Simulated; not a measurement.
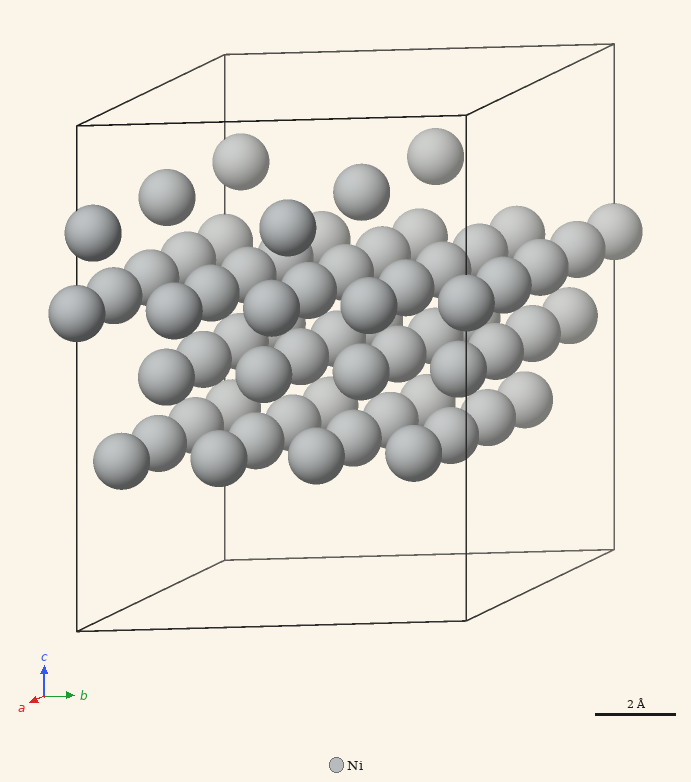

**Figure 1.** The structure (spheres-only view of the 2 × 2 repeat of the cell, with the vacuum cut short, seen slightly off an axis). An atom can appear more than once, as a periodic image.

# Single-point calculation, with input and output: Ni (part 1 of 2)

System: Ni (slab, 13 atoms in the cell).
Method: DFT, PBE, plane waves, PAW, PAW set soft_1, spin-polarised.

The structure derives from an entry of the Crystallography Open Database.

## What the program printed
```
Engine: dft, aarch64-unknown-linux-gnu
Pseudopotentials: kind: paw
Pseudopotential: Ni, paw, valence charge 18, recommended cutoff 420 eV (normal), [file]
Functional definition: PBE
  parameter kappa = 0.804
  parameter beta = 0.06672455060314922
  exchange = pbe_x(kappa = kappa, mu = beta*pi^2/3)
  correlation = pbe_c(beta = beta)
Crystal: 13 atoms, lattice volume = 418.001 Å³
Basis set: ecut = 420 eV, 8195 PW (Γ)
Bands: 148, of which v1, the nominal top of the filled ones, is band 117 counted from 1 (116 counted from 0)
Symmetry: 1 space group operations
k-points: 10 of 16 (time reversal used)
Non-local potential: Ni, projectors of the file, l = 0: 3, l = 1: 2, l = 2: 3, l = 3: 1
PAW form: soft (Blöchl's): semilocal exchange-correlation on the pseudo side does not see the compensation charge
PAW one-centre angular grid: Ni, 590 points (default); XC on 64 Gauss nodes
Initial density: superposition of atomic densities (neutral atoms: chi_scale 0, normalization atom)
Starting moments: Σ|m| = 12.2 μB on 13 of 13 sites
Initial wavefunctions: pseudopotential atomic-orbital guess
Functional: x = pbe(κ = 0.804, μ = 0.2195149727645171), c = pbe(β = 0.06672455060314922)
SCF iter   1: F=—  HF=-75898.706266 eV  |F-HF|=—  |Δ(HF+E_count)|=         —  Δρ=2.28e-2 (↑1.48e-2 ↓2.28e-2)  dr2=1.77e1  dr2_m=5.44e-1  M=10.667 μB ∫|m|=11.282 μB  β_m=1.00  ethr=3.10e-3  p=-0.000 e·Å  D=-2.14e-6 V/Å  ΔV_dip=0.00 eV  dr2_dipole=1.83e0  V_vac-E_F(+/−)=7.09/7.09 eV  ⟨swp⟩=8.7  Hψ=14148  notcnv=0  defer=164
Mixer restart at iter 1: flushing history
efield: sawtooth ramp at fractional position 0.8405 (placed from the atoms, in the widest stretch of the axis that holds none; the zero of the levels goes with the place), width 0.0400; the density the first Hamiltonian is built on has a dipole p = -0.000 e·Å; the dipole correction subtracts the counter field D = -2.14e-6 V/Å, which shifts the + side's vacuum level by +0.00 eV against the − side's; the planar-averaged density in the ramp window peaks in size at 4.4e-6 e/Å³
preconditioner: auto → LDOS  [metal: Δε(μ)=0.003 eV  Ē_g=7.247 eV  σ=0.100 eV  W_gap=0.02  n_scr=92 (ndim 8)  ℏωp=20.7 eV  f_vac=0.575  D(μ)=29.97/eV (n_scr^D=316)]
spin=Collinear: LDOS preconditioning applied to the charge; magnetization (m = ρ↑ − ρ↓) channel mixes plain (no charge-response kernel on spin).
SCF iter   2: F=—  HF=-75900.254934 eV  |F-HF|=—  |Δ(HF+E_count)|=    1.55e0  Δρ=1.45e-2 (↑1.45e-2 ↓9.18e-3)  dr2=3.48e0  dr2_m=2.04e-1  M=10.556 μB ∫|m|=11.646 μB  β_m=0.35  ethr=3.10e-3  p=0.080 e·Å  D=3.47e-2 V/Å  ΔV_dip=-0.68 eV  dr2_dipole=5.99e-1  V_vac-E_F(+/−)=5.47/6.15 eV  ⟨swp⟩=2.5  Hψ=4835  notcnv=0  defer=344
density mixer auto → msr1: a metal under ldos (density of states about μ 3.53 of a free-electron gas's, 92 screened modes)
SCF iter   3: F=—  HF=-75905.327309 eV  |F-HF|=—  |Δ(HF+E_count)|=    5.07e0  Δρ=1.00e-2 (↑7.99e-3 ↓1.00e-2)  dr2=3.59e-1  dr2_m=2.63e-1  M=10.543 μB ∫|m|=11.778 μB  β_m=0.44  ethr=1.49e-3  p=0.138 e·Å  D=5.98e-2 V/Å  ΔV_dip=-1.17 eV  dr2_dipole=4.18e-2  V_vac-E_F(+/−)=4.45/5.62 eV  ⟨swp⟩=3.0  Hψ=4611  notcnv=0  defer=356
SCF iter   4: F=—  HF=-75907.926577 eV  |F-HF|=—  |Δ(HF+E_count)|=    2.60e0  Δρ=8.43e-3 (↑5.59e-3 ↓8.43e-3)  dr2=2.69e-1  dr2_m=1.29e-1  M=10.323 μB ∫|m|=11.546 μB  β_m=0.72  ethr=1.53e-4  p=0.169 e·Å  D=7.30e-2 V/Å  ΔV_dip=-1.42 eV  dr2_dipole=5.92e-3  V_vac-E_F(+/−)=3.93/5.36 eV  ⟨swp⟩=2.0  Hψ=4837  notcnv=0  defer=373
SCF iter   5: F=—  HF=-75909.228980 eV  |F-HF|=—  |Δ(HF+E_count)|=    1.30e0  Δρ=3.78e-3 (↑3.75e-3 ↓3.78e-3)  dr2=1.22e-1  dr2_m=1.38e-2  M=10.087 μB ∫|m|=11.255 μB  β_m=0.71  ethr=1.15e-4  p=0.154 e·Å  D=6.68e-2 V/Å  ΔV_dip=-1.30 eV  dr2_dipole=1.72e-2  V_vac-E_F(+/−)=3.82/5.12 eV  ⟨swp⟩=2.1  Hψ=5429  notcnv=0  defer=373
SCF iter   6: F=—  HF=-75909.292320 eV  |F-HF|=—  |Δ(HF+E_count)|=   6.33e-2  Δρ=5.16e-3 (↑1.90e-3 ↓5.16e-3)  dr2=8.41e-2  dr2_m=3.23e-2  M=9.762 μB ∫|m|=10.967 μB  β_m=0.85  ethr=5.21e-5  p=0.171 e·Å  D=7.39e-2 V/Å  ΔV_dip=-1.44 eV  dr2_dipole=5.21e-4  V_vac-E_F(+/−)=3.73/5.17 eV  ⟨swp⟩=2.0  Hψ=5757  notcnv=0  defer=384
SCF iter   7: F=—  HF=-75909.305075 eV  |F-HF|=—  |Δ(HF+E_count)|=   1.28e-2  Δρ=2.67e-3 (↑9.96e-4 ↓2.67e-3)  dr2=2.86e-2  dr2_m=5.31e-3  M=9.716 μB ∫|m|=10.937 μB  β_m=0.78  ethr=3.60e-5  p=0.179 e·Å  D=7.76e-2 V/Å  ΔV_dip=-1.51 eV  dr2_dipole=1.41e-3  V_vac-E_F(+/−)=3.59/5.10 eV  ⟨swp⟩=2.0  Hψ=4447  notcnv=0  defer=374
SCF iter   8: F=—  HF=-75909.298681 eV  |F-HF|=—  |Δ(HF+E_count)|=   6.39e-3  Δρ=1.27e-3 (↑3.63e-4 ↓1.27e-3)  dr2=7.04e-3  dr2_m=1.59e-3  M=9.674 μB ∫|m|=10.905 μB  β_m=0.88  ethr=1.22e-5  p=0.180 e·Å  D=7.80e-2 V/Å  ΔV_dip=-1.52 eV  dr2_dipole=9.71e-4  V_vac-E_F(+/−)=3.54/5.06 eV  ⟨swp⟩=2.0  Hψ=4812  notcnv=0  defer=378
SCF iter   9: F=—  HF=-75909.300636 eV  |F-HF|=—  |Δ(HF+E_count)|=   1.96e-3  Δρ=5.46e-4 (↑2.43e-4 ↓5.46e-4)  dr2=1.64e-3  dr2_m=2.17e-4  M=9.699 μB ∫|m|=10.920 μB  β_m=0.87  ethr=3.01e-6  p=0.174 e·Å  D=7.53e-2 V/Å  ΔV_dip=-1.47 eV  dr2_dipole=1.49e-5  V_vac-E_F(+/−)=3.60/5.07 eV  ⟨swp⟩=2.0  Hψ=4232  notcnv=0  defer=378
SCF iter  10: F=—  HF=-75909.300697 eV  |F-HF|=—  |Δ(HF+E_count)|=   6.11e-5  Δρ=3.30e-4 (↑1.92e-4 ↓3.30e-4)  dr2=5.45e-4  dr2_m=4.57e-5  M=9.705 μB ∫|m|=10.922 μB  β_m=0.84  ethr=7.01e-7  p=0.174 e·Å  D=7.53e-2 V/Å  ΔV_dip=-1.47 eV  dr2_dipole=1.73e-5  V_vac-E_F(+/−)=3.61/5.08 eV  ⟨swp⟩=2.0  Hψ=4242  notcnv=0  defer=378
SCF iter  11: F=—  HF=-75909.300735 eV  |F-HF|=—  |Δ(HF+E_count)|=   3.73e-5  Δρ=3.03e-4 (↑1.25e-4 ↓3.03e-4)  dr2=3.47e-4  dr2_m=4.84e-5  M=9.697 μB ∫|m|=10.915 μB  β_m=0.75  ethr=2.33e-7  p=0.173 e·Å  D=7.50e-2 V/Å  ΔV_dip=-1.46 eV  dr2_dipole=3.80e-6  V_vac-E_F(+/−)=3.62/5.08 eV  ⟨swp⟩=2.3  Hψ=5295  notcnv=0  defer=378
SCF iter  12: F=—  HF=-75909.300700 eV  |F-HF|=—  |Δ(HF+E_count)|=   3.47e-5  Δρ=1.31e-4 (↑5.76e-5 ↓1.31e-4)  dr2=4.99e-5  dr2_m=1.53e-5  M=9.703 μB ∫|m|=10.920 μB  β_m=0.87  ethr=1.48e-7  p=0.173 e·Å  D=7.49e-2 V/Å  ΔV_dip=-1.46 eV  dr2_dipole=1.90e-6  V_vac-E_F(+/−)=3.62/5.08 eV  ⟨swp⟩=3.1  Hψ=6567  notcnv=0  defer=378
SCF iter  13: F=—  HF=-75909.300750 eV  |F-HF|=—  |Δ(HF+E_count)|=   5.03e-5  Δρ=1.18e-4 (↑9.33e-5 ↓1.18e-4)  dr2=1.13e-4  dr2_m=7.38e-6  M=9.699 μB ∫|m|=10.917 μB  β_m=0.73  ethr=2.13e-8  p=0.173 e·Å  D=7.50e-2 V/Å  ΔV_dip=-1.46 eV  dr2_dipole=1.02e-6  V_vac-E_F(+/−)=3.62/5.08 eV  ⟨swp⟩=2.5  Hψ=5396  notcnv=0  defer=378
SCF iter  14: F=—  HF=-75909.300748 eV  |F-HF|=—  |Δ(HF+E_count)|=   1.84e-6  Δρ=6.43e-5 (↑2.67e-5 ↓6.43e-5)  dr2=1.48e-5  dr2_m=2.59e-6  M=9.699 μB ∫|m|=10.917 μB  β_m=0.80  ethr=2.13e-8  p=0.173 e·Å  D=7.50e-2 V/Å  ΔV_dip=-1.46 eV  dr2_dipole=2.38e-7  V_vac-E_F(+/−)=3.62/5.08 eV  ⟨swp⟩=2.4  Hψ=5083  notcnv=0  defer=378
SCF iter  15: F=—  HF=-75909.300752 eV  |F-HF|=—  |Δ(HF+E_count)|=   3.13e-6  Δρ=3.06e-5 (↑1.01e-5 ↓3.06e-5)  dr2=2.58e-6  dr2_m=7.62e-7  M=9.699 μB ∫|m|=10.917 μB  β_m=0.90  ethr=6.33e-9  p=0.173 e·Å  D=7.49e-2 V/Å  ΔV_dip=-1.46 eV  dr2_dipole=1.73e-8  V_vac-E_F(+/−)=3.62/5.08 eV  ⟨swp⟩=2.0  Hψ=5074  notcnv=0  defer=378
SCF iter  16: F=—  HF=-75909.300755 eV  |F-HF|=—  |Δ(HF+E_count)|=   3.23e-6  Δρ=3.70e-5 (↑1.19e-5 ↓3.70e-5)  dr2=5.52e-6  dr2_m=1.12e-6  M=9.700 μB ∫|m|=10.918 μB  β_m=0.81  ethr=1.10e-9  p=0.173 e·Å  D=7.49e-2 V/Å  ΔV_dip=-1.46 eV  dr2_dipole=2.17e-7  V_vac-E_F(+/−)=3.62/5.08 eV  ⟨swp⟩=3.0  Hψ=5894  notcnv=0  defer=378
SCF iter  17: F=—  HF=-75909.300755 eV  |F-HF|=—  |Δ(HF+E_count)|=   2.38e-7  Δρ=1.61e-5 (↑3.90e-6 ↓1.61e-5)  dr2=7.27e-7  dr2_m=2.36e-7  M=9.700 μB ∫|m|=10.918 μB  β_m=0.91  ethr=1.10e-9  p=0.173 e·Å  D=7.49e-2 V/Å  ΔV_dip=-1.46 eV  dr2_dipole=1.17e-8  V_vac-E_F(+/−)=3.62/5.08 eV  ⟨swp⟩=2.0  Hψ=5075  notcnv=0  defer=378
SCF iter  18: F=—  HF=-75909.300755 eV  |F-HF|=—  |Δ(HF+E_count)|=   4.97e-7  Δρ=1.17e-5 (↑4.45e-6 ↓1.17e-5)  dr2=5.98e-7  dr2_m=9.00e-8  M=9.700 μB ∫|m|=10.918 μB  β_m=0.95  ethr=3.11e-10  p=0.173 e·Å  D=7.49e-2 V/Å  ΔV_dip=-1.46 eV  dr2_dipole=4.73e-9  V_vac-E_F(+/−)=3.62/5.08 eV  ⟨swp⟩=2.0  Hψ=5108  notcnv=0  defer=378
SCF iter  19: F=—  HF=-75909.300755 eV  |F-HF|=—  |Δ(HF+E_count)|=   6.20e-8  Δρ=6.48e-6 (↑2.32e-6 ↓6.48e-6)  dr2=1.74e-7  dr2_m=3.70e-8  M=9.700 μB ∫|m|=10.918 μB  β_m=0.98  ethr=2.56e-10  p=0.173 e·Å  D=7.49e-2 V/Å  ΔV_dip=-1.46 eV  dr2_dipole=2.20e-9  V_vac-E_F(+/−)=3.62/5.08 eV  ⟨swp⟩=2.0  Hψ=5195  notcnv=0  defer=378
SCF iter  20: F=—  HF=-75909.300755 eV  |F-HF|=—  |Δ(HF+E_count)|=   1.13e-7  Δρ=5.93e-6 (↑4.15e-6 ↓5.93e-6)  dr2=2.33e-7  dr2_m=1.24e-8  M=9.700 μB ∫|m|=10.918 μB  β_m=0.80  ethr=7.43e-11  p=0.173 e·Å  D=7.49e-2 V/Å  ΔV_dip=-1.46 eV  dr2_dipole=2.24e-9  V_vac-E_F(+/−)=3.62/5.08 eV  ⟨swp⟩=2.4  Hψ=5141  notcnv=0  defer=378
SCF iter  21: F=—  HF=-75909.300755 eV  |F-HF|=—  |Δ(HF+E_count)|=   2.85e-8  Δρ=2.98e-6 (↑9.11e-7 ↓2.98e-6)  dr2=2.24e-8  dr2_m=8.39e-9  M=9.700 μB ∫|m|=10.918 μB  β_m=0.90  ethr=7.43e-11  p=0.173 e·Å  D=7.49e-2 V/Å  ΔV_dip=-1.46 eV  dr2_dipole=6.30e-12  V_vac-E_F(+/−)=3.62/5.08 eV  ⟨swp⟩=2.5  Hψ=5858  notcnv=0  defer=378
SCF iter  22: F=-75909.300755 eV  HF=-75909.300755 eV  |F-HF|=1.70e-8  |Δ(HF+E_count)|=   1.33e-8  Δρ=2.46e-6 (↑1.04e-6 ↓2.46e-6)  dr2=2.14e-8  dr2_m=5.24e-9  M=9.700 μB ∫|m|=10.918 μB  ethr=9.59e-12  p=0.173 e·Å  D=7.49e-2 V/Å  ΔV_dip=-1.46 eV  dr2_dipole=4.07e-13  V_vac-E_F(+/−)=3.62/5.08 eV  ⟨swp⟩=13.1  Hψ=16311  notcnv=0
SCF 1 converged in 22 iterations: F = -75909.300755 eV  dr2 = 2.14e-8
  greatest PAW one-centre occupation: 1.002 electrons in one spin orbital (limit 2), on the Ni atom at site 12 (counted from 0), in its partial waves of l = 1
```

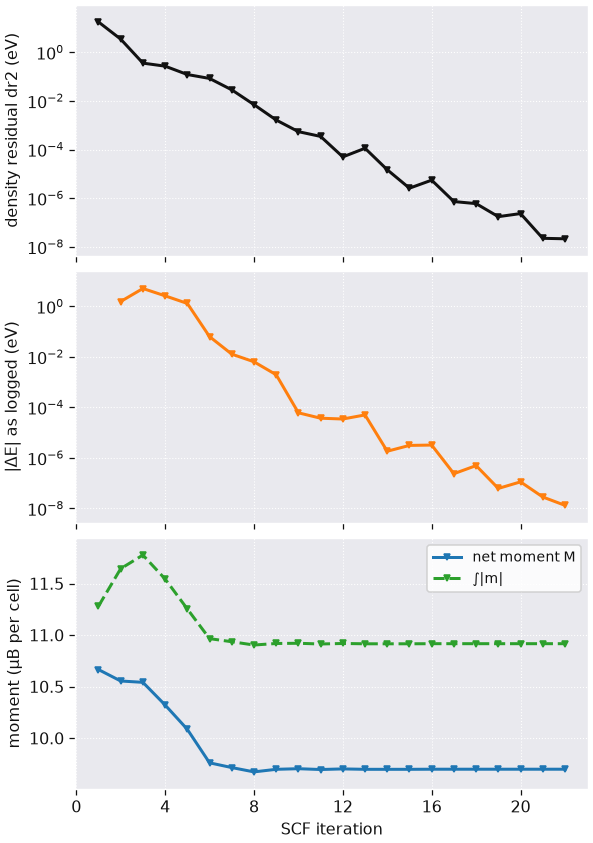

**Figure 2.** Convergence of the self-consistent field: density residual dr2, size of the energy change and magnetic moment against the SCF iteration. The residual falls unevenly and jumps up by a factor of two or more 2 times on the way down. The net moment goes from 10.7 to 9.7 μB per cell.

```
SCF converged after 22 iterations
Magnetization: 9.6998 μB (121.8499 up, 112.1501 down)
Absolute magnetization: 10.9295 μB (∫|ρ↑−ρ↓|, with the PAW one-centre terms)
Spin contamination: 0.1385 ħ² per cell (⟨S²⟩ above its minimum at these occupations)
Per-site moments (μB) at R_I (Å): [(0.7863101088565635, 1.0140264229931868), (0.785450128770816, 1.0140264229931868), (0.7863050084890456, 1.0140264229931868), (0.7932648612663243, 1.014026422993187), (0.7688378190318301, 1.0140264229931868), (0.7222440211678574, 1.0140264229931868), (0.7766798441669879, 1.0140264229931868), (0.7496313815692706, 1.014026422993187), (0.7986619318747104, 0.8678397076685986), (0.7689725431381407, 1.0140612729844711), (0.7772983085460181, 1.014061272984471), (0.7648897775649827, 1.0140612729844711), (0.8660895117477606, 0.8678397076685986)]
Free energy (F): -75909.300755 eV
Harris-Foulkes:  -75909.300755 eV  (|F-HF|=1.70e-8)
Internal energy: -75909.167892 eV  (E = F + TS)
E sigma→0 (E₀):  -75909.234324 eV
Entropy (-TS):   -0.132863 eV (-10.220 meV/atom)
Fermi energy:    3.264818 eV
Dipole field:    D = 0.074920 V/Å  (p = 0.173066 e·Å, saw-weighted, corrected)
Work function:   Φ+ = 3.6212 eV   Φ− = 5.0813 eV
Levels:          The Fermi level and band energies are counted from a zero that moves with the ramp; work functions are not
--- Per-component energies (eV) ---
  E_band       = -7150.019849
  E_kinetic    = 4397.522550
  E_local      = -366215.142980  (includes V_loc(G=0)·N_el)
  E_nonlocal   = -1510.021962
  E_hartree    = 182926.620923
  E_xc         = -1453.662938
  E_vxc        = -1874.302308  (∫ρ·V_xc dr)
  E_paw        = -21552.602948  (= ΣΔE_a)
  E_vpaw       = -7813.989365  (= ΣTr[D̂ρ^β])
  E_aug_tail   = 0.012549  (compensation charges beyond the density's cutoff)
  E_efield     = 0.006483  (sawtooth field / dipole correction)
  E_vefield    = 12.621310  (∫n·V_field dr)
  E_ewald      = 127498.100431
  E_smearing   = -0.132863  (= −TS)
  E_closure    = 0.000000  (closes the sum)
  Σ components = -75909.300755   (vs F -75909.300755, Δ=0.00e0)
```

Timing: the run behind this (13 atoms in its input) needed 78 s of wall time on 8 threads of Arm Neoverse N1, with a peak memory of 2.6 GiB. Command: `dft run input.yaml --threads 8 --pin off --max-ram 22528MiB --backend cpu --events-out ev --progress --plain --runs-dir out`. The host was shared, and the program was a development build.
